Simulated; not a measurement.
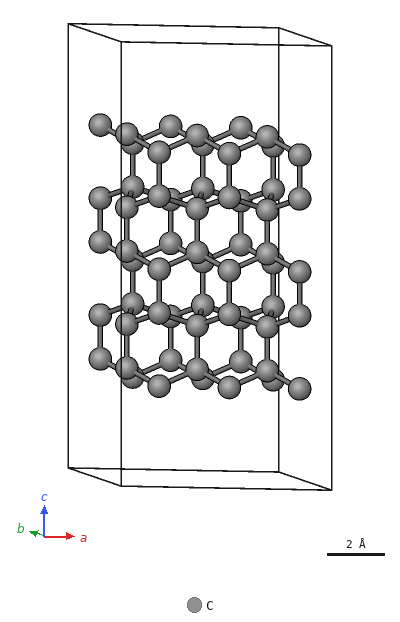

The starting structure (ball-and-stick view of the 3 × 2 repeat of the cell, with the vacuum cut short, seen slightly off an axis). An atom can appear more than once, as a periodic image. Near neighbours in the periodic cell (some may lie outside the picture): C has 3 C at 1.54 Å; C has 4 C at 1.54 to 1.57 Å.

## C: geometry relaxation (part 1 of 3)

- system: C (slab, 10 atoms in the cell)
- method: DFT PBE, scalar-relativistic, plane waves, PAW, no spin polarisation

The structure derives from an entry of the Crystallography Open Database. It belongs to a series of runs on one base structure; here: (0 0 1) slab, atoms relaxed.

Input file:
```yaml
crystal:
  lattice:
    - [2.5115635517, 0.0, 0.0]
    - [-1.2557817759, 2.175077839, 0.0]
    - [0.0, 0.0, 23.8851962318]
  atoms:
    - { symbol: C, position: [0.6666666667, 0.3333333333, 0.3140020257] }
    - { symbol: C, position: [0.3333333333, 0.6666666667, 0.3359605069] }
    - { symbol: C, position: [0.3333333333, 0.6666666667, 0.4015113925] }
    - { symbol: C, position: [0.6666666667, 0.3333333333, 0.4234698738] }
    - { symbol: C, position: [0.6666666667, 0.3333333333, 0.4890207594] }
    - { symbol: C, position: [0.3333333333, 0.6666666667, 0.5109792406] }
    - { symbol: C, position: [0.3333333333, 0.6666666667, 0.5765301262] }
    - { symbol: C, position: [0.6666666667, 0.3333333333, 0.5984886075] }
    - { symbol: C, position: [0.6666666667, 0.3333333333, 0.6640394931] }
    - { symbol: C, position: [0.3333333333, 0.6666666667, 0.6859979743] }
basis:
  ecutwfc: 420
kpoints:
  mp_grid: { grid: [12, 12, 1] }
hamiltonian:
  xc: pbe
scf:
  occupations: { method: gaussian, width: 0.05 }
output:
  forces: true
  eigenvalues: true
  write_density: true
  write_potential: true
  elf: true
  volumetric_format: npy
relax:
  adjacent_minimum: "off"
  f_tol: 0.02
  max_steps: 60
efield:
  axis: 3
  dipole_correction: true
  ramp_width: 0.04
```

Launch command:
```bash
dft run input.yaml --threads 1 --pin off --max-ram 2560MiB --backend cpu --events-out ev --progress --plain --runs-dir out
```

Output:
```
Engine: dft, x86_64-unknown-linux-gnu
Pseudopotentials: kind: paw
Pseudopotential: C, paw, valence charge 4, recommended cutoff 420 eV (normal), C.paw
Functional definition: PBE
  parameter kappa = 0.804
  parameter beta = 0.06672455060314922
  exchange = pbe_x(kappa = kappa, mu = beta*pi^2/3)
  correlation = pbe_c(beta = beta)
Crystal: 10 atoms, lattice volume = 130.481 Å³
Basis set: ecut = 420 eV, 2581 PW (Γ), exchange–correlation on 36×36×320 points (8 copies of the dense FFT grid, shifted against one another)
Bands: 30, of which v1, the nominal top of the filled ones, is band 20 counted from 1 (19 counted from 0)
Symmetry: 6 space group operations
k-points: 19 of 144 (time reversal used)
Non-local potential: C, projectors of the file, l = 0: 2, l = 1: 2, l = 2: 1
PAW form: soft (Blöchl's): semilocal exchange-correlation on the pseudo side does not see the compensation charge
PAW one-centre angular grid: C, 110 points (default); XC on 64 Gauss nodes
Initial density: superposition of atomic densities (neutral atoms: chi_scale 0, normalization atom), corrected by the library's trained network
Initial wavefunctions: pseudopotential atomic-orbital guess
Functional: x = pbe(κ = 0.804, μ = 0.2195149727645171), c = pbe(β = 0.06672455060314922)
SCF iter   1: F=—  HF=-2502.821490 eV  |F-HF|=—  |Δ(HF+E_count)|=         —  Δρ=9.11e-3  dr2=1.34e-1  ethr=1.77e-3  p=0.000 e·Å  D=1.32e-13 V/Å  ΔV_dip=-0.00 eV  dr2_dipole=1.72e-4  V_vac-E_F(+/−)=6.55/6.55 eV  ⟨swp⟩=7.5  Hψ=3352  notcnv=0  defer=38
efield: sawtooth ramp at fractional position 0.9800 (placed from the atoms, in the widest stretch of the axis that holds none; the zero of the levels goes with the place), width 0.0400; the density the first Hamiltonian is built on has a dipole p = 0.000 e·Å; the dipole correction subtracts the counter field D = 1.32e-13 V/Å, which shifts the + side's vacuum level by -0.00 eV against the − side's; the planar-averaged density in the ramp window peaks in size at 1.1e-4 e/Å³
preconditioner: auto → LDOS  [metal: Δε(μ)=0.012 eV  Ē_g=15.676 eV  σ=0.050 eV  W_gap=0.13  n_scr=16 (ndim 8)  ℏωp=20.6 eV  f_vac=0.494  D(μ)=11.54/eV (n_scr^D=156)  β→1.0]
SCF iter   2: F=—  HF=-2502.796605 eV  |F-HF|=—  |Δ(HF+E_count)|=   2.49e-2  Δρ=4.48e-3  dr2=6.01e-2  ethr=3.35e-4  p=0.000 e·Å  D=7.40e-5 V/Å  ΔV_dip=-0.00 eV  dr2_dipole=3.08e-4  V_vac-E_F(+/−)=6.33/6.33 eV  ⟨swp⟩=4.1  Hψ=1229  notcnv=0  defer=55
SCF iter   3: F=—  HF=-2502.797200 eV  |F-HF|=—  |Δ(HF+E_count)|=   5.94e-4  Δρ=2.84e-3  dr2=3.07e-2  ethr=1.50e-4  p=0.000 e·Å  D=7.51e-5 V/Å  ΔV_dip=-0.00 eV  dr2_dipole=1.99e-5  V_vac-E_F(+/−)=6.07/6.07 eV  ⟨swp⟩=2.5  Hψ=703  notcnv=0  defer=55
SCF iter   4: F=—  HF=-2502.797958 eV  |F-HF|=—  |Δ(HF+E_count)|=   7.58e-4  Δρ=1.32e-3  dr2=1.39e-2  ethr=7.69e-5  p=0.000 e·Å  D=4.83e-5 V/Å  ΔV_dip=-0.00 eV  dr2_dipole=8.77e-6  V_vac-E_F(+/−)=5.82/5.82 eV  ⟨swp⟩=2.5  Hψ=748  notcnv=0  defer=55
SCF iter   5: F=—  HF=-2502.797125 eV  |F-HF|=—  |Δ(HF+E_count)|=   8.32e-4  Δρ=8.22e-4  dr2=6.72e-3  ethr=3.47e-5  p=0.000 e·Å  D=1.95e-6 V/Å  ΔV_dip=-0.00 eV  dr2_dipole=1.53e-5  V_vac-E_F(+/−)=5.74/5.74 eV  ⟨swp⟩=1.5  Hψ=575  notcnv=0  defer=55
SCF iter   6: F=—  HF=-2502.796797 eV  |F-HF|=—  |Δ(HF+E_count)|=   3.28e-4  Δρ=5.38e-4  dr2=1.79e-3  ethr=1.68e-5  p=-0.000 e·Å  D=-1.74e-5 V/Å  ΔV_dip=0.00 eV  dr2_dipole=2.58e-5  V_vac-E_F(+/−)=5.79/5.79 eV  ⟨swp⟩=1.7  Hψ=636  notcnv=0  defer=55
SCF iter   7: F=—  HF=-2502.796606 eV  |F-HF|=—  |Δ(HF+E_count)|=   1.91e-4  Δρ=2.38e-4  dr2=1.05e-4  ethr=4.48e-6  p=-0.000 e·Å  D=-3.38e-5 V/Å  ΔV_dip=0.00 eV  dr2_dipole=5.82e-7  V_vac-E_F(+/−)=5.86/5.86 eV  ⟨swp⟩=2.3  Hψ=785  notcnv=0  defer=55
SCF iter   8: F=—  HF=-2502.796634 eV  |F-HF|=—  |Δ(HF+E_count)|=   2.75e-5  Δρ=8.75e-5  dr2=1.34e-5  ethr=2.63e-7  p=-0.000 e·Å  D=-1.67e-5 V/Å  ΔV_dip=0.00 eV  dr2_dipole=8.39e-8  V_vac-E_F(+/−)=5.88/5.88 eV  ⟨swp⟩=2.4  Hψ=945  notcnv=0  defer=55
iter 9 did not close the SCF: its close was put off until two iterations running show no level that it waits for move by more than its bar (scf_convergence_deferred on its scf_iter line)
SCF iter   9: F=-2502.796643 eV  HF=-2502.796642 eV  |F-HF|=8.91e-7  |Δ(HF+E_count)|=   8.38e-6  Δρ=3.03e-5  dr2=1.40e-6  ethr=2.50e-8  p=-0.000 e·Å  D=-7.34e-6 V/Å  ΔV_dip=0.00 eV  dr2_dipole=9.76e-8  V_vac-E_F(+/−)=5.89/5.89 eV  ⟨swp⟩=24.1  Hψ=6550  notcnv=0
iter 10 did not close the SCF: its close was put off until two iterations running show no level that it waits for move by more than its bar (scf_convergence_deferred on its scf_iter line)
SCF iter  10: F=-2502.796644 eV  HF=-2502.796644 eV  |F-HF|=7.79e-8  |Δ(HF+E_count)|=   1.40e-6  Δρ=1.36e-5  dr2=4.27e-7  ethr=3.51e-9  p=-0.000 e·Å  D=-2.14e-6 V/Å  ΔV_dip=0.00 eV  dr2_dipole=1.20e-7  V_vac-E_F(+/−)=5.89/5.89 eV  ⟨swp⟩=14.9  Hψ=5384  notcnv=0
iter 11 did not close the SCF: its close was put off until two iterations running show no level that it waits for move by more than its bar (scf_convergence_deferred on its scf_iter line)
SCF iter  11: F=-2502.796644 eV  HF=-2502.796644 eV  |F-HF|=1.11e-8  |Δ(HF+E_count)|=   1.88e-7  Δρ=7.65e-6  dr2=1.25e-7  ethr=1.07e-9  p=-0.000 e·Å  D=-1.02e-6 V/Å  ΔV_dip=0.00 eV  dr2_dipole=4.13e-8  V_vac-E_F(+/−)=5.89/5.89 eV  ⟨swp⟩=12.6  Hψ=4984  notcnv=0
SCF iter  12: F=-2502.796644 eV  HF=-2502.796644 eV  |F-HF|=3.63e-8  |Δ(HF+E_count)|=   9.87e-8  Δρ=2.27e-6  dr2=5.79e-9  ethr=3.12e-10  p=0.000 e·Å  D=3.42e-7 V/Å  ΔV_dip=-0.00 eV  dr2_dipole=1.82e-10  V_vac-E_F(+/−)=5.89/5.89 eV  ⟨swp⟩=11.5  Hψ=4719  notcnv=0
SCF 1 converged in 12 iterations: F = -2502.796644 eV  dr2 = 5.79e-9
  greatest PAW one-centre occupation: 0.654 electrons in one spin orbital (limit 2), on the C atom at site 9 (counted from 0), in its partial waves of l = 0
relax step   1: F+E_penalty+E_count = -2502.79664399 eV  Δ(F+E_penalty+E_count) = +0.000e0 eV  max|allowed force component| = 4.401e0 eV/Å  Δτ_max = 0.0000 Å  (12 SCF iters, dr2 threshold 1.00e-5 eV, accepted)
Initial density: handed on by an earlier stage of this run
Initial wavefunctions: those handed on with the density
iter 1 solved again at ethr=3.34e-4 eV; its pass at ethr=3.10e-3 eV (dr2=1.34e-1 eV) is discarded
SCF iter   1: F=—  HF=-2503.454541 eV  |F-HF|=—  |Δ(HF+E_count)|=         —  Δρ=1.05e-2  dr2=1.34e-1  ethr=3.34e-4  p=0.000 e·Å  D=3.42e-7 V/Å  ΔV_dip=-0.00 eV  dr2_dipole=1.69e-9  V_vac-E_F(+/−)=5.57/5.57 eV  ⟨swp⟩=2.0  Hψ=2782  notcnv=0  defer=57
efield: sawtooth ramp at fractional position 0.9800 (handed on by an earlier solve), width 0.0400; the density the first Hamiltonian is built on has a dipole p = 0.000 e·Å; the dipole correction subtracts the counter field D = 3.42e-7 V/Å, which shifts the + side's vacuum level by -0.00 eV against the − side's; the planar-averaged density in the ramp window peaks in size at 1.5e-6 e/Å³
preconditioner: auto → LDOS  [metal: Δε(μ)=0.011 eV  Ē_g=15.862 eV  σ=0.050 eV  W_gap=0.12  n_scr=16 (ndim 8)  ℏωp=20.6 eV  f_vac=0.507  D(μ)=9.34/eV (n_scr^D=128)  β→1.0]
SCF iter   2: F=—  HF=-2503.430701 eV  |F-HF|=—  |Δ(HF+E_count)|=   2.38e-2  Δρ=5.45e-3  dr2=7.74e-2  ethr=3.34e-4  p=0.000 e·Å  D=3.50e-7 V/Å  ΔV_dip=-0.00 eV  dr2_dipole=1.60e-10  V_vac-E_F(+/−)=5.42/5.42 eV  ⟨swp⟩=2.9  Hψ=1021  notcnv=0  defer=59
SCF iter   3: F=—  HF=-2503.431045 eV  |F-HF|=—  |Δ(HF+E_count)|=   3.43e-4  Δρ=4.02e-3  dr2=5.53e-2  ethr=1.94e-4  p=0.000 e·Å  D=3.23e-7 V/Å  ΔV_dip=-0.00 eV  dr2_dipole=3.05e-10  V_vac-E_F(+/−)=5.36/5.36 eV  ⟨swp⟩=2.5  Hψ=678  notcnv=0  defer=62
SCF iter   4: F=—  HF=-2503.428414 eV  |F-HF|=—  |Δ(HF+E_count)|=   2.63e-3  Δρ=2.98e-3  dr2=3.13e-2  ethr=1.38e-4  p=0.000 e·Å  D=2.65e-7 V/Å  ΔV_dip=-0.00 eV  dr2_dipole=3.32e-10  V_vac-E_F(+/−)=5.26/5.26 eV  ⟨swp⟩=1.6  Hψ=604  notcnv=0  defer=62
SCF iter   5: F=—  HF=-2503.425770 eV  |F-HF|=—  |Δ(HF+E_count)|=   2.64e-3  Δρ=9.54e-4  dr2=9.89e-3  ethr=7.84e-5  p=0.000 e·Å  D=8.45e-8 V/Å  ΔV_dip=-0.00 eV  dr2_dipole=2.19e-9  V_vac-E_F(+/−)=5.16/5.16 eV  ⟨swp⟩=2.1  Hψ=642  notcnv=0  defer=62
SCF iter   6: F=—  HF=-2503.424750 eV  |F-HF|=—  |Δ(HF+E_count)|=   1.02e-3  Δρ=2.90e-4  dr2=1.33e-3  ethr=2.47e-5  p=0.000 e·Å  D=1.18e-8 V/Å  ΔV_dip=-0.00 eV  dr2_dipole=6.96e-9  V_vac-E_F(+/−)=5.19/5.19 eV  ⟨swp⟩=2.1  Hψ=768  notcnv=0  defer=62
SCF iter   7: F=—  HF=-2503.424626 eV  |F-HF|=—  |Δ(HF+E_count)|=   1.24e-4  Δρ=1.23e-4  dr2=6.39e-5  ethr=3.33e-6  p=0.000 e·Å  D=2.00e-7 V/Å  ΔV_dip=-0.00 eV  dr2_dipole=6.77e-9  V_vac-E_F(+/−)=5.27/5.27 eV  ⟨swp⟩=2.5  Hψ=840  notcnv=0  defer=63
SCF iter   8: F=-2503.424641 eV  HF=-2503.424637 eV  |F-HF|=4.27e-6  |Δ(HF+E_count)|=   1.05e-5  Δρ=6.97e-5  dr2=4.64e-6  ethr=1.60e-7  p=-0.000 e·Å  D=-3.60e-9 V/Å  ΔV_dip=0.00 eV  dr2_dipole=3.34e-9  V_vac-E_F(+/−)=5.30/5.30 eV  ⟨swp⟩=24.9  Hψ=7178  notcnv=0
SCF 2 converged in 8 iterations: F = -2503.424641 eV  dr2 = 4.64e-6
  Residual-converged pass: ⟨swp⟩=1.0  Hψ=646  notcnv=0  max |occ|·‖R‖ = 7.1e-9 eV (tolerance 1.0e-8 eV)  dr2=4.64e-6  dr2_onsite=8.25e-8  max |Δocc| = 1.3e-9
  greatest PAW one-centre occupation: 0.659 electrons in one spin orbital (limit 2), on the C atom at site 0 (counted from 0), in its partial waves of l = 0
relax step   2: F+E_penalty+E_count = -2503.42464079 eV  Δ(F+E_penalty+E_count) = -6.280e-1 eV  max|allowed force component| = 2.567e0 eV/Å  Δτ_max = 0.0954 Å  (8 SCF iters, dr2 threshold 1.00e-4 eV, accepted)
[... from here on the SCF iterations and repeated set-up lines of each step are left out, up to the last step ...]
SCF 3 converged in 8 iterations: F = -2503.765347 eV  dr2 = 6.23e-6
relax step   3: F+E_penalty+E_count = -2503.76534693 eV  Δ(F+E_penalty+E_count) = -3.407e-1 eV  max|allowed force component| = 9.473e-1 eV/Å  Δτ_max = 0.1605 Å  (8 SCF iters, dr2 threshold 1.00e-4 eV, accepted)
SCF 4 converged in 6 iterations: F = -2503.820310 eV  dr2 = 2.23e-5
relax step   4: F+E_penalty+E_count = -2503.82031043 eV  Δ(F+E_penalty+E_count) = -5.496e-2 eV  max|allowed force component| = 1.977e-1 eV/Å  Δτ_max = 0.0334 Å  (6 SCF iters, dr2 threshold 1.00e-4 eV, accepted)
SCF 5 converged in 9 iterations: F = -2503.859648 eV  dr2 = 5.56e-7
relax step   5: F+E_penalty+E_count = -2503.85964783 eV  Δ(F+E_penalty+E_count) = -3.934e-2 eV  max|allowed force component| = 3.669e-1 eV/Å  Δτ_max = 0.0780 Å  (9 SCF iters, dr2 threshold 2.44e-6 eV, accepted)
SCF 6 converged in 10 iterations: F = -2504.028803 eV  dr2 = 2.67e-8
relax step   6: F+E_penalty+E_count = -2504.02880297 eV  Δ(F+E_penalty+E_count) = -1.692e-1 eV  max|allowed force component| = 6.345e-1 eV/Å  Δτ_max = 0.1917 Å  (10 SCF iters, dr2 threshold 8.41e-6 eV, accepted)
SCF 7 converged in 7 iterations: F = -2504.323285 eV  dr2 = 3.85e-6
relax step   7: F+E_penalty+E_count = -2504.32328530 eV  Δ(F+E_penalty+E_count) = -2.945e-1 eV  max|allowed force component| = 8.413e-1 eV/Å  Δτ_max = 0.1962 Å  (7 SCF iters, dr2 threshold 1.00e-4 eV, accepted)
SCF 8 converged in 8 iterations: F = -2504.661420 eV  dr2 = 3.57e-5
relax step   8: F+E_penalty+E_count = -2504.66142010 eV  Δ(F+E_penalty+E_count) = -3.381e-1 eV  max|allowed force component| = 1.710e0 eV/Å  Δτ_max = 0.2000 Å  (8 SCF iters, dr2 threshold 1.00e-4 eV, accepted)
SCF 9 converged in 7 iterations: F = -2504.886661 eV  dr2 = 9.90e-6
relax step   9: F+E_penalty+E_count = -2504.88666140 eV  Δ(F+E_penalty+E_count) = -2.252e-1 eV  max|allowed force component| = 2.576e0 eV/Å  Δτ_max = 0.1912 Å  (7 SCF iters, dr2 threshold 1.00e-4 eV, accepted)
SCF 10 converged in 7 iterations: F = -2505.360813 eV  dr2 = 2.73e-5
relax step  10: F+E_penalty+E_count = -2505.36081284 eV  Δ(F+E_penalty+E_count) = -4.742e-1 eV  max|allowed force component| = 3.073e0 eV/Å  Δτ_max = 0.1949 Å  (7 SCF iters, dr2 threshold 1.00e-4 eV, accepted)
SCF 11 converged in 7 iterations: F = -2506.052226 eV  dr2 = 1.05e-5
relax step  11: F+E_penalty+E_count = -2506.05222606 eV  Δ(F+E_penalty+E_count) = -6.914e-1 eV  max|allowed force component| = 3.306e0 eV/Å  Δτ_max = 0.1973 Å  (7 SCF iters, dr2 threshold 1.00e-4 eV, accepted)
SCF 12 converged in 6 iterations: F = -2506.780611 eV  dr2 = 1.48e-5
relax step  12: F+E_penalty+E_count = -2506.78061140 eV  Δ(F+E_penalty+E_count) = -7.284e-1 eV  max|allowed force component| = 3.364e0 eV/Å  Δτ_max = 0.1997 Å  (6 SCF iters, dr2 threshold 1.00e-4 eV, accepted)
SCF 13 converged in 6 iterations: F = -2507.588571 eV  dr2 = 7.31e-6
relax step  13: F+E_penalty+E_count = -2507.58857100 eV  Δ(F+E_penalty+E_count) = -8.080e-1 eV  max|allowed force component| = 2.171e0 eV/Å  Δτ_max = 0.1951 Å  (6 SCF iters, dr2 threshold 1.00e-4 eV, accepted)
SCF 14 converged in 7 iterations: F = -2508.086734 eV  dr2 = 2.26e-5
relax step  14: F+E_penalty+E_count = -2508.08673371 eV  Δ(F+E_penalty+E_count) = -4.982e-1 eV  max|allowed force component| = 1.183e0 eV/Å  Δτ_max = 0.1943 Å  (7 SCF iters, dr2 threshold 1.00e-4 eV, accepted)
SCF 15 converged in 6 iterations: F = -2508.425329 eV  dr2 = 1.48e-5
relax step  15: F+E_penalty+E_count = -2508.42532918 eV  Δ(F+E_penalty+E_count) = -3.386e-1 eV  max|allowed force component| = 7.335e-1 eV/Å  Δτ_max = 0.2000 Å  (6 SCF iters, dr2 threshold 1.00e-4 eV, accepted)
SCF 16 converged in 9 iterations: F = -2508.675862 eV  dr2 = 8.82e-7
relax step  16: F+E_penalty+E_count = -2508.67586222 eV  Δ(F+E_penalty+E_count) = -2.505e-1 eV  max|allowed force component| = 2.953e-1 eV/Å  Δτ_max = 0.1948 Å  (9 SCF iters, dr2 threshold 1.00e-4 eV, accepted)
SCF 17 converged in 8 iterations: F = -2508.832429 eV  dr2 = 1.98e-6
relax step  17: F+E_penalty+E_count = -2508.83242916 eV  Δ(F+E_penalty+E_count) = -1.566e-1 eV  max|allowed force component| = 1.768e-1 eV/Å  Δτ_max = 0.2000 Å  (8 SCF iters, dr2 threshold 1.41e-5 eV, accepted)
SCF 18 converged in 9 iterations: F = -2508.946628 eV  dr2 = 1.34e-7
relax step  18: F+E_penalty+E_count = -2508.94662833 eV  Δ(F+E_penalty+E_count) = -1.142e-1 eV  max|allowed force component| = 1.253e-1 eV/Å  Δτ_max = 0.2000 Å  (9 SCF iters, dr2 threshold 5.06e-6 eV, accepted)
SCF 19 converged in 8 iterations: F = -2509.022622 eV  dr2 = 2.43e-6
relax step  19: F+E_penalty+E_count = -2509.02262247 eV  Δ(F+E_penalty+E_count) = -7.599e-2 eV  max|allowed force component| = 7.548e-2 eV/Å  Δτ_max = 0.1945 Å  (8 SCF iters, dr2 threshold 5.63e-6 eV, accepted)
SCF 20 converged in 11 iterations: F = -2509.078573 eV  dr2 = 7.25e-9
relax step  20: F+E_penalty+E_count = -2509.07857308 eV  Δ(F+E_penalty+E_count) = -5.595e-2 eV  max|allowed force component| = 6.424e-2 eV/Å  Δτ_max = 0.1937 Å  (11 SCF iters, dr2 threshold 2.07e-6 eV, accepted)
SCF 21 converged in 10 iterations: F = -2509.114315 eV  dr2 = 3.04e-7
relax step  21: F+E_penalty+E_count = -2509.11431538 eV  Δ(F+E_penalty+E_count) = -3.574e-2 eV  max|allowed force component| = 4.969e-2 eV/Å  Δτ_max = 0.1962 Å  (10 SCF iters, dr2 threshold 1.50e-6 eV, accepted)
SCF 22 converged in 10 iterations: F = -2509.139792 eV  dr2 = 4.87e-7
relax step  22: F+E_penalty+E_count = -2509.13979217 eV  Δ(F+E_penalty+E_count) = -2.548e-2 eV  max|allowed force component| = 3.732e-2 eV/Å  Δτ_max = 0.1924 Å  (10 SCF iters, dr2 threshold 1.48e-6 eV, accepted)
SCF 23 converged in 11 iterations: F = -2509.161103 eV  dr2 = 2.06e-8
relax step  23: F+E_penalty+E_count = -2509.16110331 eV  Δ(F+E_penalty+E_count) = -2.131e-2 eV  max|allowed force component| = 2.991e-2 eV/Å  Δτ_max = 0.1902 Å  (11 SCF iters, dr2 threshold 7.86e-7 eV, accepted)
SCF 24 converged in 11 iterations: F = -2509.173158 eV  dr2 = 1.46e-7
relax step  24: F+E_penalty+E_count = -2509.17315844 eV  Δ(F+E_penalty+E_count) = -1.206e-2 eV  max|allowed force component| = 1.295e-2 eV/Å  Δτ_max = 0.1949 Å  (11 SCF iters, dr2 threshold 5.04e-7 eV, accepted)
SCF 25 converged in 4 iterations: F = -2509.173159 eV  dr2 = 6.55e-9
```

Cost: the PBE relaxation behind this (10 atoms in its input) took 4.5 min of wall time on one thread of Intel Xeon Platinum 8488C (Sapphire Rapids), with a peak memory of 0.39 GiB. The host was shared with other jobs. The program was a development build.
